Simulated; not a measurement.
# The (211) face of bcc Ta (12-atom slab): surface electronic structure, part 3 of 3

How far below the vacuum do the levels of the (211) face of bcc Ta (12-atom slab) lie, and where along the normal do they sit?

DFT, PBEsol, plane-wave PAW, default files, scalar-relativistic (the session's first sound run).

So far, work function, upper face (eV): step 3 (relaxation) 4.03; step 4 (layer-resolved bands, DOS and potential) 4.04.

### 5. With spin–orbit coupling

This step: DFT, PBEsol, plane-wave PAW, default files, with spin-orbit coupling.

Spin–orbit coupling splits and shifts levels of heavy atoms, so the bands are solved again with spinors.

Contents of input.yaml:

```yaml
crystal:
  lattice:
    - [5.4766761838, 0.0, 0.0]
    - [-6.970315143, 2.4391022067, 0.0]
    - [0.0, 0.0, 28.8309092157]
  atoms:
    - { symbol: Ta, position: [0.1349789834, 0.1349789834, 0.7477548009] }
    - { symbol: Ta, position: [0.7325137832, 0.2325137832, 0.7086679508] }
    - { symbol: Ta, position: [0.4224802795, 0.4224802795, 0.6615799423] }
    - { symbol: Ta, position: [0.0852048824, 0.5852048824, 0.615452082] }
    - { symbol: Ta, position: [0.75, 0.75, 0.570146824] }
    - { symbol: Ta, position: [0.416666667, 0.916666667, 0.523382275] }
    - { symbol: Ta, position: [0.083333333, 0.083333333, 0.476617725] }
    - { symbol: Ta, position: [0.75, 0.25, 0.429853176] }
    - { symbol: Ta, position: [0.4147951176, 0.4147951176, 0.384547918] }
    - { symbol: Ta, position: [0.0775197205, 0.5775197205, 0.3384200577] }
    - { symbol: Ta, position: [0.7674862168, 0.7674862168, 0.2913320492] }
    - { symbol: Ta, position: [0.3650210166, 0.8650210166, 0.2522451991] }
kpoints:
  mp_grid: { grid: [20, 20, 1] }
  band_path:
    path:
      - [[0.5, 0.0, 0.0], [0.0, 0.0, 0.0], [0.0, 0.5, 0.0]]
      - [[0.5, 0.5, 0.0], [0.0, 0.0, 0.0], [0.5, -0.5, 0.0]]
    npoints: 15
scf:
  occupations: { method: fermi_dirac, width: 0.05 }
  n_extra_bands: 26
hamiltonian:
  xc: pbesol
  pseudopotentials: { kind: paw_fr }
output:
  forces: true
  write_potential: true
  volumetric_format: []
  fatbands: true
magnetization:
  noncollinear: true
  spin_orbit: true
```

Launch:

```sh
$ dft run input.yaml --threads 4 --pin off --max-ram 14336MiB --backend cpu --events-out ev --progress --plain --runs-dir out
```

Numbers of over 12 decimals in the logs are rounded to 6 here.

Log:

```text
[...]
non-collinear run that drives no moment, with spin-orbit: no starting moment large enough to seed its density (crystal.atoms[].spin), no starting occupations that ask for one, no magnetisation constraint and no magnetic field, so the semilocal B_xc is pinned to zero
Crystal: 12 atoms, lattice volume = 385.128 Å³
Basis set: ecut = 420 eV, 7543 PW (Γ), FFT grids on a1+a2, −2a1−a2, a3, exchange–correlation on 40×64×400 points (8 copies of the dense FFT grid, shifted against one another)
Bands: 182, of which v1, the nominal top of the filled ones, is band 156 counted from 1 (155 counted from 0)
Symmetry: 4 space group operations + 4 with time reversal
[...]
k-points: 121 of 400
Projection manifold: j_resolved (fully-relativistic pseudo-atomic orbitals)
[...]
SCF iter   1: F=—  HF=-117945.763386 eV  |F-HF|=—  |Δ(HF+E_count)|=         —  Δρ=4.63e-2  dr2=1.90e2  dr2_m=0.00e0 (ungated)  ethr=3.10e-3  |M|=0.00e0 ∫|m|=0.00e0 μB  |m|>n=0.0e0 m-floor=0.0e0 τ_xc=0.0e0  β_m=1.00  ⟨swp⟩=8.8  Hψ=61310  notcnv=0  defer=460
[...]
spin=Noncollinear: LDOS preconditioning applied to the charge; magnetization (m_x, m_y, m_z) channels mix plain (no charge-response kernel on spin).
SCF iter   2: F=—  HF=-117944.906925 eV  |F-HF|=—  |Δ(HF+E_count)|=   8.56e-1  Δρ=4.51e-2  dr2=2.28e2  dr2_m=0.00e0 (ungated)  ethr=3.10e-3  |M|=0.00e0 ∫|m|=0.00e0 μB  |m|>n=0.0e0 m-floor=0.0e0 τ_xc=0.0e0  β_m=0.64  ⟨swp⟩=9.5  Hψ=41554  notcnv=0  defer=1504
[...]
SCF iter  11: F=-117938.436626 eV  HF=-117938.436626 eV  |F-HF|=8.73e-11  |Δ(HF+E_count)|=   5.70e-8  Δρ=7.35e-7  dr2=5.50e-9  dr2_m=0.00e0 (ungated)  ethr=6.41e-11  |M|=0.00e0 ∫|m|=0.00e0 μB  |m|>n=0.0e0 m-floor=0.0e0 τ_xc=0.0e0  ⟨swp⟩=28.2  Hψ=104872  notcnv=0
SCF 1 converged in 11 iterations: F = -117938.436626 eV  dr2 = 5.50e-9
[...]
SCF converged after 11 iterations
Magnetization: |M| = 0.0000 μB,  M = (+0.0000, +0.0000, +0.0000) μB
Absolute magnetization: 0.0000 μB (∫|m|)
  site 0: m = (+0.0000, +0.0000, +0.0000) μB, |m| = 0.0000 μB  (R = 1.08 Å)
  site 1: m = (+0.0000, +0.0000, +0.0000) μB, |m| = 0.0000 μB  (R = 1.17 Å)
  site 2: m = (+0.0000, +0.0000, +0.0000) μB, |m| = 0.0000 μB  (R = 1.08 Å)
  site 3: m = (+0.0000, +0.0000, +0.0000) μB, |m| = 0.0000 μB  (R = 1.16 Å)
  site 4: m = (+0.0000, +0.0000, +0.0000) μB, |m| = 0.0000 μB  (R = 1.15 Å)
  site 5: m = (+0.0000, +0.0000, +0.0000) μB, |m| = 0.0000 μB  (R = 1.16 Å)
  site 6: m = (+0.0000, +0.0000, +0.0000) μB, |m| = 0.0000 μB  (R = 1.16 Å)
  site 7: m = (+0.0000, +0.0000, +0.0000) μB, |m| = 0.0000 μB  (R = 1.15 Å)
  site 8: m = (+0.0000, +0.0000, +0.0000) μB, |m| = 0.0000 μB  (R = 1.16 Å)
  site 9: m = (+0.0000, +0.0000, +0.0000) μB, |m| = 0.0000 μB  (R = 1.08 Å)
  site 10: m = (+0.0000, +0.0000, +0.0000) μB, |m| = 0.0000 μB  (R = 1.17 Å)
  site 11: m = (+0.0000, +0.0000, +0.0000) μB, |m| = 0.0000 μB  (R = 1.08 Å)
Free energy (F): -117938.436626 eV
[...]
Internal energy: -117938.294565 eV  (E = F + TS)
E sigma→0 (E₀):  -117938.365595 eV
Entropy (-TS):   -0.142061 eV (-11.838 meV/atom)
Fermi energy:    8.684262 eV
[...]
--- Forces (eV/Å), atoms counted from 1 ---
  atom   1  Ta    -0.00495139     0.00808558     0.00663276
  atom   2  Ta     0.01549435    -0.02530217     0.00399957
  atom   3  Ta    -0.00971936     0.01587165    -0.01844102
  atom   4  Ta    -0.00341567     0.00557777     0.01355416
  atom   5  Ta     0.01398657    -0.02283998    -0.18917582
  atom   6  Ta     0.00952418    -0.01555292     0.01260133
  atom   7  Ta    -0.00952418     0.01555292    -0.01260133
  atom   8  Ta    -0.01398657     0.02283998     0.18917582
  atom   9  Ta     0.00341567    -0.00557777    -0.01355416
  atom  10  Ta     0.00971936    -0.01587165     0.01844102
  atom  11  Ta    -0.01549435     0.02530217    -0.00399957
  atom  12  Ta     0.00495139    -0.00808558    -0.00663276
  max |Σ_I F_I| component: 8.67e-18 eV/Å
--- Band table (eV; the first three rows and the last of 121) ---
  k-point 0: bands = [... 152 lower, 8.6969, 8.6969, 8.8623, 8.8623, 8.9568, 8.9568, 9.0088, 9.0088, ... 22 higher]
  k-point 1: bands = [... 152 lower, 8.6938, 8.6938, 8.8748, 8.8748, 8.9275, 8.9275, 9.0180, 9.0180, ... 22 higher]
  k-point 2: bands = [... 152 lower, 8.7276, 8.7276, 8.7961, 8.7961, 8.8626, 8.8626, 8.9931, 8.9931, ... 22 higher]
  k-point 120: bands = [... 152 lower, 8.3454, 8.3454, 8.3454, 8.3454, 8.5732, 8.5732, 8.5732, 8.5732, ... 22 higher]
```

Elapsed: 33 min, on 4 threads of Arm Neoverse V2, shared host; peak memory 11 GiB.

This step gave:

| Property | Result |
| --- | --- |
| free energy | -117938.4366 eV |
| energy at zero smearing | -117938.3656 eV |
| smearing term TS | 0.1421 eV |
| Fermi energy | 8.684 eV |
| work function, upper face | 4.062 eV |
| work function, lower face | 4.062 eV |

The electronic bands at the labelled points (eV, zero at the Fermi level; # counts the bands kept):

| point | #55 | #56 | #57 | #58 | #59 | #60 | #61 | #62 |
| --- | --- | --- | --- | --- | --- | --- | --- | --- |
| (½,0) | -0.57 | -0.57 | -0.20 | -0.20 | -0.18 | -0.18 | 0.53 | 0.53 |
| Γ | -0.06 | -0.06 | 0.01 | 0.01 | 0.18 | 0.18 | 0.27 | 0.27 |
| (0,½) | -0.05 | -0.05 | 0.15 | 0.15 | 0.15 | 0.15 | 0.57 | 0.57 |
| jump to (½,½) | -0.39 | -0.39 | -0.34 | -0.34 | -0.34 | -0.34 | -0.11 | -0.11 |
| Γ | -0.06 | -0.06 | 0.01 | 0.01 | 0.18 | 0.18 | 0.27 | 0.27 |
| (½,−½) | -0.39 | -0.39 | -0.34 | -0.34 | -0.34 | -0.34 | -0.11 | -0.11 |

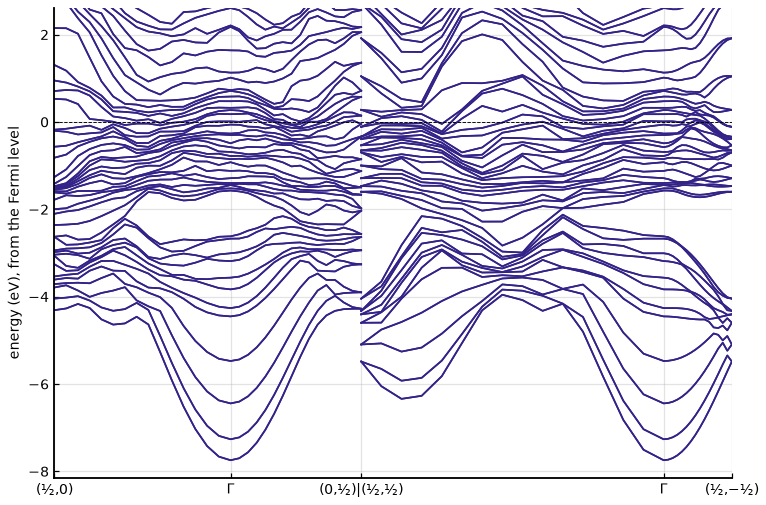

Electronic bands along the path.

Side by side:

| quantity | this run | base run | difference |
| --- | --- | --- | --- |
| work function, upper face (eV) | 4.0623 | 4.0371 | 0.0252 |
| work function, lower face (eV) | 4.0623 | 4.0371 | 0.0252 |

Of the bands kept, 12 cross the Fermi level on this path (spinor bands, one electron each).

### 6. Before relaxation

This step: DFT, PBEsol, plane-wave PAW, default files, scalar-relativistic.

The unrelaxed cell shows how much of the result comes from relaxation.

Contents of input.yaml:

```yaml
crystal:
  lattice:
    - [5.4766761838, 0.0, 0.0]
    - [-6.970315143, 2.4391022067, 0.0]
    - [0.0, 0.0, 28.8309092157]
  atoms:
    - { symbol: Ta, position: [0.083333333, 0.083333333, 0.757205021] }
    - { symbol: Ta, position: [0.75, 0.25, 0.710440472] }
    - { symbol: Ta, position: [0.416666667, 0.416666667, 0.663675922] }
    - { symbol: Ta, position: [0.083333333, 0.583333333, 0.616911373] }
    - { symbol: Ta, position: [0.75, 0.75, 0.570146824] }
    - { symbol: Ta, position: [0.416666667, 0.916666667, 0.523382275] }
    - { symbol: Ta, position: [0.083333333, 0.083333333, 0.476617725] }
    - { symbol: Ta, position: [0.75, 0.25, 0.429853176] }
    - { symbol: Ta, position: [0.416666667, 0.416666667, 0.383088627] }
    - { symbol: Ta, position: [0.083333333, 0.583333333, 0.336324078] }
    - { symbol: Ta, position: [0.75, 0.75, 0.289559528] }
    - { symbol: Ta, position: [0.416666667, 0.916666667, 0.242794979] }
kpoints:
  mp_grid: { grid: [20, 20, 1] }
scf:
  occupations: { method: fermi_dirac, width: 0.05 }
  n_extra_bands: 14
hamiltonian:
  xc: pbesol
  pseudopotentials: { kind: paw }
output:
  forces: true
  write_potential: true
  volumetric_format: []
  dos:
    projected: true
    de: 0.05
    e_range: [-30, 12]
    method: { smearing: { sigma: 0.15, scheme: gaussian } }
  eigenstates:
    kpoints:
      - [0.5, 0.0, 0.0]
      - [0.45, 0.0, 0.0]
      - [0.4, 0.0, 0.0]
      - [0.35, 0.0, 0.0]
      - [0.3, 0.0, 0.0]
      - [0.25, 0.0, 0.0]
      # [... 28 more points ...]
      - [0.25, -0.25, 0.0]
      - [0.375, -0.375, 0.0]
    e_range: [-8.0, 4.0]
    unfold:
      supercell_matrix: [[1, 0, 0], [0, 1, 0], [0, 0, 1]]
      layers:
        axis: 3
        edges: [0.104055, 0.312942, 0.429852, 0.570148, 0.687057, 0.895944]
```

Log:

```text
[...]
Crystal: 12 atoms, lattice volume = 385.128 Å³
Basis set: ecut = 420 eV, 7543 PW (Γ), FFT grids on a1+a2, −2a1−a2, a3, exchange–correlation on 40×64×400 points (8 copies of the dense FFT grid, shifted against one another)
Bands: 92, of which v1, the nominal top of the filled ones, is band 78 counted from 1 (77 counted from 0)
Symmetry: 4 space group operations
[...]
k-points: 121 of 400
[...]
SCF iter   1: F=—  HF=-117673.024244 eV  |F-HF|=—  |Δ(HF+E_count)|=         —  Δρ=1.18e-2  dr2=3.01e1  ethr=1.77e-3  ⟨swp⟩=9.4  Hψ=52553  notcnv=0  defer=76
[...]
SCF iter   9: F=-117672.667159 eV  HF=-117672.667159 eV  |F-HF|=2.17e-8  |Δ(HF+E_count)|=   1.33e-8  Δρ=1.02e-6  dr2=2.51e-8  ethr=6.41e-11  ⟨swp⟩=26.1  Hψ=99429  notcnv=0
SCF 1 converged in 9 iterations: F = -117672.667159 eV  dr2 = 2.51e-8
[...]
SCF converged after 9 iterations
Free energy (F): -117672.667159 eV
[...]
Internal energy: -117672.522897 eV  (E = F + TS)
E sigma→0 (E₀):  -117672.595028 eV
Entropy (-TS):   -0.144262 eV (-12.022 meV/atom)
Fermi energy:    8.831466 eV
[...]
--- Forces (eV/Å), atoms counted from 1 ---
  atom   1  Ta    -0.15096004     0.24651671    -1.46755751
  atom   2  Ta     0.16980719    -0.27729399     0.33483330
  atom   3  Ta    -0.01764822     0.02881942     0.80908746
  atom   4  Ta     0.00094946    -0.00155046    -0.12578426
  atom   5  Ta    -0.01621103     0.02647251     0.11522764
  atom   6  Ta     0.03352158    -0.05474052     0.10375484
  atom   7  Ta    -0.03352158     0.05474052    -0.10375484
  atom   8  Ta     0.01621103    -0.02647251    -0.11522764
  atom   9  Ta    -0.00094946     0.00155046     0.12578426
  atom  10  Ta     0.01764822    -0.02881942    -0.80908746
  atom  11  Ta    -0.16980719     0.27729399    -0.33483330
  atom  12  Ta     0.15096004    -0.24651671     1.46755751
  max |Σ_I F_I| component: 4.44e-16 eV/Å
--- Band table (eV; the first three rows and the last of 121) ---
  k-point 0: bands = [... 74 lower, 8.3435, 8.6941, 8.8362, 8.9966, 9.0803, 9.1198, 9.1387, 9.2422, ... 10 higher]
  k-point 1: bands = [... 74 lower, 8.4696, 8.7492, 8.8273, 8.8817, 9.1090, 9.1377, 9.1626, 9.2379, ... 10 higher]
  k-point 2: bands = [... 74 lower, 8.5613, 8.6430, 8.7997, 8.8515, 9.0699, 9.1400, 9.1552, 9.2308, ... 10 higher]
  k-point 120: bands = [... 74 lower, 8.4021, 8.4021, 8.4400, 8.4400, 8.8316, 8.8316, 9.0165, 9.0165, ... 10 higher]
```

Elapsed: 1.9 min, on 4 threads; peak memory 2.8 GiB; 7.7 min of CPU time.

This step gave:

```
free energy                                    : -117672.6672 eV
energy at zero smearing                        : -117672.5950 eV
smearing term TS                               : 0.1443 eV
Fermi energy                                   : 8.831 eV
share of occupied states in no projected shell : 0.0171 of the occupied states in the window
DOS at the Fermi level                         : 17.38 states/eV/cell
work function, upper face                      : 3.794 eV
work function, lower face                      : 3.794 eV
```

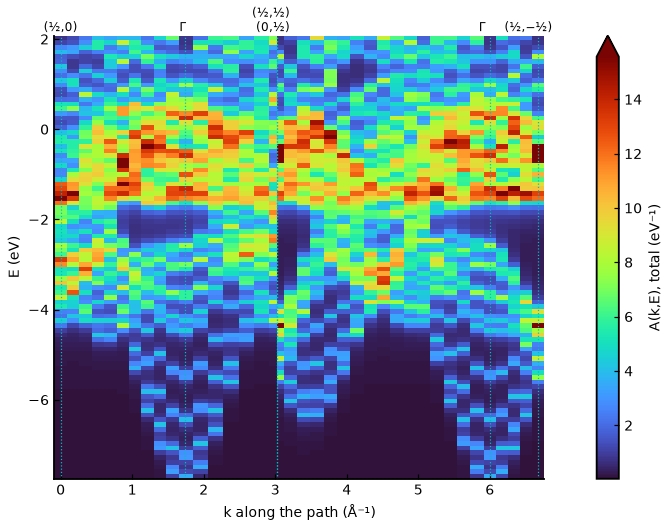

A(k,E), total over k along the path and E. Zero: Fermi level.

Peaks of A(k,E) at the labelled points: for each region the eleven nearest the zero at most, each over 6 % of that point's highest, and the highest may be left out; weight and spread sum the levels within three half widths or 0.3 eV, so near peaks share levels. Peaks of the spectral function, the first 40 of 150 rows:

| point | weight on | E (eV) | A (1/eV) | weight near the peak | rms spread of levels (eV) |
| --- | --- | --- | --- | --- | --- |
| (½,0) | total | -1.5 | 16.5 | 9 | 0.141 |
| (½,0) | total | -1.26 | 14.73 | 7 | 0.114 |
| (½,0) | total | -0.78 | 5.14 | 1 | 0 |
| (½,0) | total | -0.46 | 5.383 | 2 | 0.106 |
| (½,0) | total | -0.24 | 5.981 | 3 | 0.143 |
| (½,0) | total | -0.12 | 5.695 | 2 | 0.068 |
| (½,0) | total | 0.46 | 6.09 | 2 | 0.052 |
| (½,0) | total | 0.52 | 6.073 | 2 | 0.052 |
| (½,0) | total | 1.06 | 4.595 | 1 | 0 |
| (½,0) | total | 1.38 | 4.595 | 1 | 0 |
| (½,0) | total | 1.74 | 4.431 | 1 | 0 |
| (½,0) | top | -1.82 | 1.445 | 1.134 | 0.177 |
| (½,0) | top | -1.62 | 1.451 | 0.675 | 0.172 |
| (½,0) | top | -1.24 | 4.589 | 1.353 | 0.065 |
| (½,0) | top | -0.78 | 0.708 | 0.114 | 0 |
| (½,0) | top | -0.46 | 0.832 | 0.32 | 0.105 |
| (½,0) | top | -0.24 | 1.127 | 0.553 | 0.139 |
| (½,0) | top | -0.12 | 1.243 | 0.411 | 0.068 |
| (½,0) | top | 0.52 | 1.62 | 0.526 | 0.051 |
| (½,0) | top | 1.06 | 1.629 | 0.375 | 0 |
| (½,0) | top | 1.38 | 0.957 | 0.195 | 0 |
| (½,0) | top | 1.74 | 1.006 | 0.223 | 0 |
| (½,0) | middle | -2.32 | 1.246 | 0.429 | 0.173 |
| (½,0) | middle | -2 | 1.234 | 0.41 | 0.107 |
| (½,0) | middle | -1.8 | 1.424 | 1.022 | 0.204 |
| (½,0) | middle | -1.48 | 6.607 | 2.162 | 0.08 |
| (½,0) | middle | -0.78 | 1.828 | 0.396 | 0 |
| (½,0) | middle | -0.46 | 1.686 | 0.529 | 0.101 |
| (½,0) | middle | -0.24 | 1.208 | 0.714 | 0.148 |
| (½,0) | middle | -0.14 | 1.107 | 0.371 | 0.068 |
| (½,0) | middle | 0.52 | 1.324 | 0.409 | 0.05 |
| (½,0) | middle | 1.38 | 1.127 | 0.262 | 0 |
| (½,0) | middle | 1.74 | 0.911 | 0.209 | 0 |
| Γ | total | -1.36 | 14.64 | 7 | 0.148 |
| Γ | total | -1.04 | 13.13 | 5 | 0.14 |
| Γ | total | -0.86 | 8.779 | 6 | 0.174 |
| Γ | total | -0.54 | 15.05 | 5 | 0.075 |
| Γ | total | -0.12 | 6.853 | 3 | 0.124 |
| Γ | total | 0 | 7.598 | 5 | 0.159 |
| Γ | total | 0.28 | 14.67 | 6 | 0.127 |

The planar mean, electrostatic potential oscillates, so the rows of the table below give means over windows of 2.5 Å about each position, cut where the curve ends. Its maxima inside the range that stand out by 2 % of the span (Å: eV): 7.6: -9.08, 9.1: -8.98, 10.4: -8.92, 11.7: -8.87, 13.1: -8.88, 14.4: -8.86, 15.7: -8.88, 17.2: -8.87, 18.5: -8.92, 19.7: -8.98, 21.2: -9.08. Its minima: 7.1: -10.9, 8.4: -11.1, 9.7: -11.1, 11.1: -11.0, 12.4: -11.1, 13.7: -11.1, 15.1: -11.1, 16.4: -11.1, 17.7: -11.0, 19.2: -11.1, 20.5: -11.1, 21.8: -10.9.

From the Fermi level. Table of planar mean, electrostatic potential by z; means over each step:

| z (Å) | planar mean, electrostatic potential (eV) |
| --- | --- |
| 0.0 | 3.79 |
| 2.5 | 3.79 |
| 5.0 | 2.70 |
| 7.5 | -9.21 |
| 10.0 | -9.98 |
| 12.5 | -9.85 |
| 15.0 | -9.86 |
| 17.5 | -9.92 |
| 20.0 | -10.1 |
| 22.5 | -3.74 |
| 25.0 | 3.72 |
| 27.5 | 3.79 |

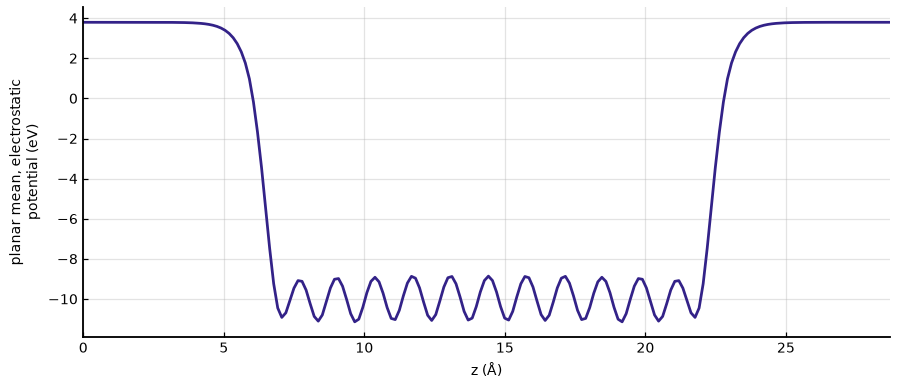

Planar mean, electrostatic potential against z.

The two runs compared:

| quantity | this run | base run | difference |
| --- | --- | --- | --- |
| work function, upper face (eV) | 3.794 | 4.0371 | -0.243 |
| work function, lower face (eV) | 3.794 | 4.0371 | -0.243 |
| DOS at the Fermi level (states/eV/cell) | 17.377 | 16.837 | 0.540 |

One result that differs is the work function, upper face, 3.79 eV against 4.04 eV.

### 7. Outcome

| Item | Value |
| --- | --- |
| work function | 4.04 eV |
| Ta 5d centre of the filled part above −10 eV, from the plotted curve, middle | -1.78 eV |
| Ta 5d centre of the filled part above −10 eV, from the plotted curve, layer 1 | -1.58 eV |
| Ta 5d centre of the filled part above −10 eV, from the plotted curve, layer 3 | -1.99 eV |

The Fermi level of the (211) face of bcc Ta (12-atom slab) lies 4.04 eV below the vacuum. Only the strongest levels a point were stored, too few to count surface states. At 21.2 eV the valence spectrum has its highest listed peaks within 9.25 eV at 0.3 eV (Ta 5d), 0.8 eV (Ta 5d), 1.4 eV (Ta 5d) and 3.0 eV (Ta 5d). At 1486.7 eV the valence spectrum has its highest listed peaks within 9.25 eV at 0.3 eV (Ta 5d), 0.8 eV (Ta 5d), 1.4 eV (Ta 5d) and 3.0 eV (Ta 5d). The shell named is the one with most of the intensity, cross sections included, not always the one with most states there. With spin-orbit coupling on, the work function moves from 4.04 to 4.06 eV. With the starting positions, the work function moves from 4.04 to 3.79 eV.

[Logs are printed without paths, hosts, clocks, repeated set-up lines and the standing remarks that a program may print on its own settings, such as how far it seeks lower states.]

[Hosts, paths, dates, database ids (printed as entryN), source tags and the programs' standing remarks are cut or masked in the printed files.]

[Maps of the electrostatic potential energy from the program leave out the sawtooth potential of an applied field or a dipole correction, so their vacuum need not be flat; work functions include it.]
